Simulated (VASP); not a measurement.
# AlNi: hyperfine calculation (part 1 of 2)

AlNi (Pm-3m, 4 atoms in the cell), computed with Kohn-Sham DFT of a periodic cell, PBEsol with D4, DFT+U, VASP PAW PBE potentials, recommended, spin-polarised (VASP 6.6.1).

The structure derives from an entry of the Crystallography Open Database. The geometry was changed: volume scaled by 0.92.

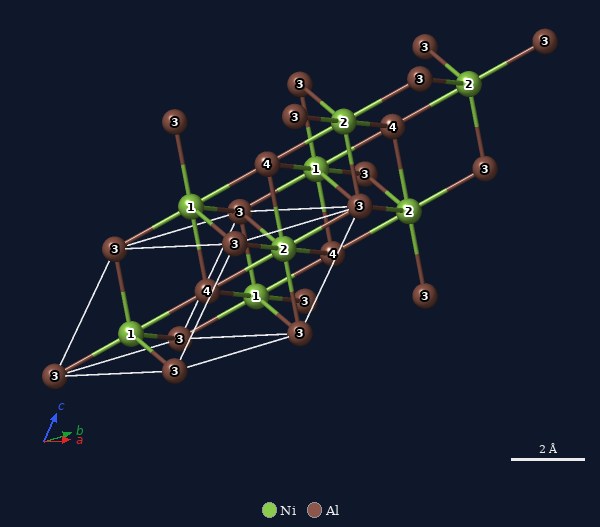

**Figure 1.** The structure as given in the input (ball-and-stick view of the cell of the calculation, repeated 1 × 2 × 2, seen at an oblique angle; atoms are numbered from 1 in the order of the input).

INCAR
```
SYSTEM = AlNi
PREC = Accurate
ENCUT = 520
EDIFF = 1E-6
ISMEAR = -1
SIGMA = 0.1
LREAL = .FALSE.
LASPH = .TRUE.
NELM = 100
ALGO = Normal
ISIF = 2
LWAVE = .FALSE.
LCHARG = .FALSE.
ISPIN = 2
MAGMOM = 1 -1 0 0
LORBIT = 11
LMAXMIX = 4
LDAU = .TRUE.
LDAUTYPE = 1
LDAUL = 2 -1
LDAUU = 1 0
LDAUJ = 0.5 0
LDAUPRINT = 1
GGA = PS
IVDW = 13
LHYPERFINE = .TRUE.
ADDGRID = .TRUE.
NELECT = 26.1
NBANDS = 14
```

KPOINTS
```
Automatic mesh
0
G
  8 8 8
  0 0 0
```

POSCAR
```
AlNi
1.0
    0.0000000000      2.8020284083      2.8020284083
    2.8020284083      0.0000000000      2.8020284083
    2.8020284083      2.8020284083      0.0000000000
Ni Al
2 2
Cartesian
    1.4010142042      1.4010142042      1.4010142042
    4.2030426124      4.2030426124      4.2030426124
    0.0000000000      0.0000000000      0.0000000000
    2.8020284083      2.8020284083      2.8020284083
```

Hardware: 1 thread of Intel Xeon @ 2.50GHz (Skylake/Cascade Lake), 144 GiB of memory available, shared host.

Command:
```bash
cat potpaw_PBE.64/Ni/POTCAR potpaw_PBE.64/Al/POTCAR > POTCAR
mpirun -np 1 vasp_std > vasp.out
```

OSZICAR
```
N       E                     dE             d eps       ncg     rms          rms(c)
DAV:   1     0.134341690613E+03    0.13434E+03   -0.11779E+04  1624   0.215E+03
DAV:   2    -0.165883618529E+02   -0.15093E+03   -0.14985E+03  1624   0.373E+02
DAV:   3    -0.239163617657E+02   -0.73280E+01   -0.71546E+01  1972   0.100E+02
DAV:   4    -0.241869073197E+02   -0.27055E+00   -0.26925E+00  1914   0.173E+01
DAV:   5    -0.241966325734E+02   -0.97253E-02   -0.97150E-02  2042   0.277E+00    0.190E+01
DAV:   6    -0.271434711533E+02   -0.29468E+01   -0.12110E+02  1988   0.190E+02    0.196E+01
DAV:   7    -0.213751406527E+02    0.57683E+01   -0.33251E+01  1944   0.113E+02    0.187E+00
DAV:   8    -0.214133601164E+02   -0.38219E-01   -0.12607E+00  2126   0.134E+01    0.180E+00
DAV:   9    -0.213778777006E+02    0.35482E-01   -0.13815E-01  2140   0.622E+00    0.614E-01
DAV:  10    -0.213763455924E+02    0.15321E-02   -0.43252E-03  2396   0.111E+00    0.270E-01
DAV:  11    -0.213760520433E+02    0.29355E-03   -0.82201E-04  2290   0.565E-01    0.861E-02
DAV:  12    -0.213760624954E+02   -0.10452E-04   -0.85472E-05  2336   0.276E-01    0.415E-02
DAV:  13    -0.213760594206E+02    0.30748E-05   -0.26453E-05  1984   0.986E-02    0.150E-02
DAV:  14    -0.213760594553E+02   -0.34680E-07   -0.21288E-06   984   0.258E-02
   1 F= -.22474878E+02 E0= -.22454219E+02  d E =-.413181E-01  mag=    -0.0000
```

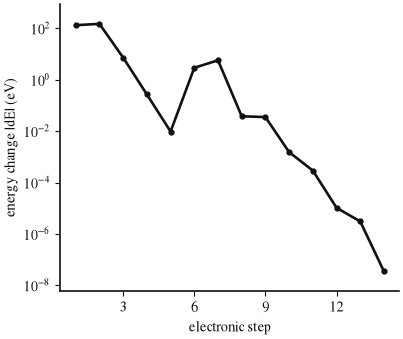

**Figure 2.** Convergence of the self-consistent field: energy change |dE| against the electronic step. It takes 14 electronic steps. The density is held fixed in the first few steps, and dE rises again when its update begins.

Parts of OUTCAR
```
SYSTEM = AlNi
   PREC = Accurate
   ENCUT = 520
   EDIFF = 1E-6
   ISMEAR = -1
   LREAL = .FALSE.
   LASPH = .TRUE.
   NELM = 100
   ISIF = 2
   ISPIN = 2
   LORBIT = 11
   GGA = PS
   IVDW = 13
   NELECT = 26.1

 ion  position               nearest neighbor table
   1  0.250  0.250  0.250-   4 2.43   3 2.43   3 2.43   3 2.43   4 2.43   4 2.43   4 2.43   3 2.43
                             2 2.80   2 2.80   2 2.80   2 2.80   2 2.80   2 2.80
   2  0.750  0.750  0.750-   4 2.43   3 2.43   3 2.43   3 2.43   4 2.43   4 2.43   4 2.43   3 2.43
                             1 2.80   1 2.80   1 2.80   1 2.80   1 2.80   1 2.80
   3  0.000  0.000  0.000-   2 2.43   2 2.43   2 2.43   1 2.43   1 2.43   1 2.43   2 2.43   1 2.43
                             4 2.80   4 2.80   4 2.80   4 2.80   4 2.80   4 2.80
   4  0.500  0.500  0.500-   1 2.43   2 2.43   1 2.43   1 2.43   2 2.43   2 2.43   1 2.43   2 2.43
                             3 2.80   3 2.80   3 2.80   3 2.80   3 2.80   3 2.80

  LATTYP: Found a face centered cubic cell.
 ALAT       =     5.6040568166

  Lattice vectors:

 A1 = (   0.0000000000,   2.8020284083,   2.8020284083)
 A2 = (   2.8020284083,   0.0000000000,   2.8020284083)
 A3 = (   2.8020284083,   2.8020284083,   0.0000000000)

Analysis of symmetry for initial positions (statically):
=====================================================================
 Subroutine PRICEL returns following result:

  LATTYP: Found a simple cubic cell.
 ALAT       =     2.8020284082

  Lattice vectors:

 A1 = (  -2.8020284082,   0.0000000001,   0.0000000001)
 A2 = (   0.0000000001,   0.0000000001,   2.8020284084)
 A3 = (   0.0000000001,   2.8020284084,   0.0000000001)

   2 primitive cells build up your supercell.

 Routine SETGRP: Setting up the symmetry group for a
 face centered cubic supercell.

 Subroutine GETGRP returns: Found 48 space group operations
 (whereof 48 operations were pure point group operations)
 out of a pool of 48 trial point group operations.

The static configuration has the point symmetry O_h .

Analysis of symmetry for dynamics (positions and initial velocities):
=====================================================================
 Subroutine PRICEL returns following result:

  LATTYP: Found a simple cubic cell.
 ALAT       =     2.8020284082

  Lattice vectors:

 A1 = (  -2.8020284082,   0.0000000001,   0.0000000001)
 A2 = (   0.0000000001,   0.0000000001,   2.8020284084)
 A3 = (   0.0000000001,   2.8020284084,   0.0000000001)

   2 primitive cells build up your supercell.

 Routine SETGRP: Setting up the symmetry group for a
 face centered cubic supercell.

 Subroutine GETGRP returns: Found 48 space group operations
 (whereof 48 operations were pure point group operations)
 out of a pool of 48 trial point group operations.

The dynamic configuration has the point symmetry O_h .

Analysis of structural, dynamic, and magnetic symmetry:
=====================================================================
 Subroutine PRICEL returns following result:

  LATTYP: Found a simple cubic cell.
 ALAT       =     2.8020284082

  Lattice vectors:

 A1 = (  -2.8020284082,   0.0000000001,   0.0000000001)
 A2 = (   0.0000000001,   0.0000000001,   2.8020284084)
 A3 = (   0.0000000001,   2.8020284084,   0.0000000001)

   2 primitive cells build up your supercell.

 Routine SETGRP: Setting up the symmetry group for a
 face centered cubic supercell.

 Subroutine GETGRP returns: Found 48 space group operations
 (whereof 48 operations were pure point group operations)
 out of a pool of 48 trial point group operations.

The overall configuration has the point symmetry O_h .

 Subroutine INISYM returns: Found 48 space group operations
 (whereof 48 operations are pure point group operations),
 and found     2 'primitive' translations

----------------------------------------------------------------------------------------

                                     Primitive cell

  volume of cell :      21.9997

  direct lattice vectors                    reciprocal lattice vectors
    -2.802028408  0.000000000  0.000000000    -0.356884319  0.000000000  0.000000000
     0.000000000  0.000000000  2.802028408     0.000000000 -0.000000000  0.356884319
     0.000000000  2.802028408  0.000000000     0.000000000  0.356884319 -0.000000000

  length of vectors
     2.802028408  2.802028408  2.802028408     0.356884319  0.356884319  0.356884319

  position of ions in fractional coordinates (direct lattice)
     0.500000000  0.500000000  0.500000000
     0.000000000  1.000000000  1.000000000

  ion indices of the primitive-cell ions
   primitive index   ion index
                 1           1
                 2           4

----------------------------------------------------------------------------------------

 KPOINTS: Automatic mesh

Automatic generation of k-mesh.
 Grid dimensions read from file:
 generate k-points for:    8    8    8

 Generating k-lattice:

  Cartesian coordinates                     Fractional coordinates (reciprocal lattice)
    -0.022305270  0.022305270  0.022305270     0.125000000  0.000000000  0.000000000
     0.022305270 -0.022305270  0.022305270     0.000000000  0.125000000  0.000000000
     0.022305270  0.022305270 -0.022305270     0.000000000  0.000000000  0.125000000

  Length of vectors
     0.038633861  0.038633861  0.038633861

  Shift w.r.t. Gamma in fractional coordinates (k-lattice)
     0.000000000  0.000000000  0.000000000

 Subroutine IBZKPT returns following result:
 ===========================================

 Found     29 irreducible k-points:

 Following reciprocal coordinates:
            Coordinates               Weight
  0.000000  0.000000  0.000000      1.000000
  0.125000  0.000000  0.000000      8.000000
  0.250000  0.000000  0.000000      8.000000
  0.375000  0.000000  0.000000      8.000000
  0.500000  0.000000  0.000000      4.000000
  0.125000  0.125000  0.000000      6.000000
  0.250000  0.125000  0.000000     24.000000
  0.375000  0.125000  0.000000     24.000000
  0.500000  0.125000  0.000000     24.000000
 -0.375000  0.125000  0.000000     24.000000
 -0.250000  0.125000  0.000000     24.000000
 -0.125000  0.125000  0.000000     12.000000
  0.250000  0.250000  0.000000      6.000000
  0.375000  0.250000  0.000000     24.000000
  0.500000  0.250000  0.000000     24.000000
 -0.375000  0.250000  0.000000     24.000000
 -0.250000  0.250000  0.000000     12.000000
  0.375000  0.375000  0.000000      6.000000
  0.500000  0.375000  0.000000     24.000000
 -0.375000  0.375000  0.000000     12.000000
  0.500000  0.500000  0.000000      3.000000
  0.375000  0.250000  0.125000     24.000000
  0.500000  0.250000  0.125000     48.000000
 -0.375000  0.250000  0.125000     24.000000
 [... further k-points ...]
   k-points           NKPTS =     29   k-points in BZ     NKDIM =     29   number of bands    NBANDS=     14
   number of dos      NEDOS =    301   number of ions     NIONS =      4
   total plane-waves  NPLWV =  27000
   dimension x,y,z NGX =    30 NGY =   30 NGZ =   30
   dimension x,y,z NGXF=    60 NGYF=   60 NGZF=   60
   ions per type =               2   2
   NGX,Y,Z   is equivalent  to a cutoff of  12.59, 12.59, 12.59 a.u.
   NGXF,Y,Z  is equivalent  to a cutoff of  25.17, 25.17, 25.17 a.u.
 SYSTEM =  AlNi
   PREC   = accura    normal or accurate (medium, high low for compatibility)
   ISTART =      0    job   : 0-new  1-cont  2-samecut
   ICHARG =      2    charge: 1-file 2-atom 10-const
   ISPIN  =      2    spin polarized calculation?
   LNONCOLLINEAR =      F non collinear calculations
   LSORBIT =      F    spin-orbit coupling
   LASPH  =      T    aspherical Exc in radial PAW
   ENCUT  =  520.0 eV  38.22 Ry    6.18 a.u.   7.37  7.37  7.37*2*pi/ulx,y,z
   NELM   =    100;   NELMIN=  2; NELMDL= -5     # of ELM steps
   EDIFF  = 0.1E-05   stopping-criterion for ELM
   LREAL  =      F    real-space projection
   EDIFFG = 0.1E-04   stopping-criterion for IOM
   NSW    =      0    number of steps for IOM
   IBRION =     -1    ionic relax: 0-MD 1-quasi-New 2-CG
   NFREE  =      0    steps in history (QN), initial steepest desc. (CG)
   ISIF   =      2    stress and relaxation
   ISYM   =      2    0-nonsym 1-usesym 2-fastsym
   POTIM  = 0.5000    time-step for ionic-motion
   TEBEG  =    0.0;   TEEND  =   0.0 temperature during run
   PSTRESS=    0.0 pullay stress
   NELECT =      26.1000    total number of electrons
   NUPDOWN=      -1.0000    fix difference up-down
   EMIN   =  10.00;   EMAX   =-10.00  energy-range for DOS
   EFERMI =   0.00;   METHOD = LEGACY
   ISMEAR =    -1;   SIGMA  =   0.10  broadening in eV -4-tet -1-fermi 0-gaus
   EFERMI_NEDOS =   21; number of points for ismear=-14 and -15
   IALGO  =     38    algorithm
   IMIX   =      4    mixing-type and parameters
     AMIX     =   0.40;   BMIX     =  1.00
     AMIX_MAG =   1.60;   BMIX_MAG =  1.00
  volume/ion in A,a.u.               =      11.00        74.23
  Fermi-wavevector in a.u.,A,eV,Ry     =   1.375538  2.599389 25.743634  1.892104
  Thomas-Fermi vector in A             =   2.500864
   LORBIT       =     11    0 simple, 1 ext, 2 COOP (PROOUT), +10 PAW based schemes
 LDA+U is selected, type is set to LDAUTYPE =  1
   angular momentum for each species LDAUL =     2   -1
   U (eV)           for each species LDAUU =   1.0  0.0
   J (eV)           for each species LDAUJ =   0.5  0.0
   GGA     = PS    functional components
   LHFCALC =     F    Hartree Fock is set to
   AEXX    =    0.0000 exact exchange contribution
   IVDW    =    13    specifies the selected vdW correction
   VDW_S6         =  1.00000000  s6, scaling of the dipole-dipole dispersion
   VDW_S8         =  1.71885698  s8, scaling of the dipole-quadrupole dispersion
   VDW_A1         =  0.47901421  a1, scaling of the critical radii
   VDW_A2         =  5.96771589  a2, offset of the critical radii
   VDW_S9         =  1.00000000  s9, scaling of the three-body dispersion
   VDW_RADIUS     = 31.75063494  two-body interaction cutoff (in Angstroms)
   VDW_CNRADIUS   = 15.87531747  CN, coordination number cutoff (in Angstroms)
   LEPSILON=     F    determine dielectric tensor
   LRPA    =     F    only Hartree local field effects (RPA)
 spin polarized calculation
  energy-cutoff  :      520.00
  volume of cell :       44.00
 maximum number of plane-waves:      1243
 NGX is ok and might be reduce to    30
   NGX = 15   NGY = 15   NGZ = 15

 number of electron      26.1000001 magnetization       0.0000000

atom =   1  type =  1  l = 2

 onsite density matrix

spin component  1

  0.8669  0.0000 -0.0000  0.0000  0.0000
  0.0000  0.8669  0.0000  0.0000 -0.0000
 -0.0000  0.0000  0.8479  0.0000  0.0000
  0.0000  0.0000  0.0000  0.8669 -0.0000
  0.0000 -0.0000  0.0000 -0.0000  0.8479

spin component  2

  0.8668  0.0000 -0.0000  0.0000  0.0000
  0.0000  0.8668  0.0000  0.0000 -0.0000
 -0.0000  0.0000  0.8478  0.0000  0.0000
  0.0000  0.0000  0.0000  0.8668 -0.0000
  0.0000 -0.0000  0.0000 -0.0000  0.8478

 occupancies and eigenvectors
```
